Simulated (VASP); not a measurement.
# Electronic density of states of Ni₃Pt by spin

Ni₃Pt in the cubic space group Pm3̄m; a = 3.597 Å. A PBEsol calculation by VASP (9 × 9 × 9 k-points). The cell was relaxed with PBEsol. Zero is the Fermi level. The minority spin is drawn downwards.

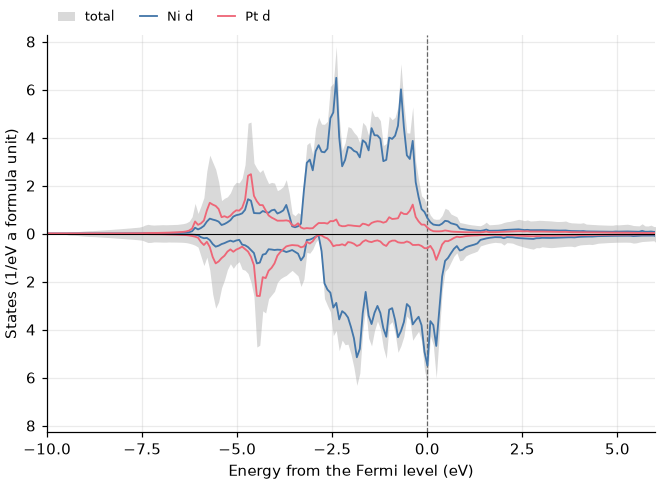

The majority spin holds 2.19 more electrons a formula unit than the minority spin, so the spin moment is 2.19 μB. At the Fermi level the majority spin has 1.1 and the minority spin 6.2 states per eV and formula unit, 5.9 times as many in the minority spin. The Ni d states of the majority spin lie lower: their centre is at −1.8 eV, that of the minority spin at −1.2 eV, a splitting by exchange of 0.6 eV. PBEsol tends to exaggerate the moments of weak itinerant magnets. Of the few simple magnetic orders tried, parallel moments have the lowest energy. That alone doesn't make Ni₃Pt a ferromagnet, since spirals and orders with longer periods weren't among them. The curves by orbital count only what lies inside spheres round the atoms. The run leaves out spin–orbit coupling, which for Pt splits and shifts bands noticeably. The structure is taken as given: this run doesn't tell whether it is the form that the compound takes at room conditions.

The run (VASP, SCF and DOS, PBEsol, spin-polarised, Ni3Pt, 4 atoms, k-mesh 9×9×9, cutoff 400 eV) took 8.4 s on 8 MPI ranks of Intel Xeon 6975P-C (Granite Rapids), shared host.
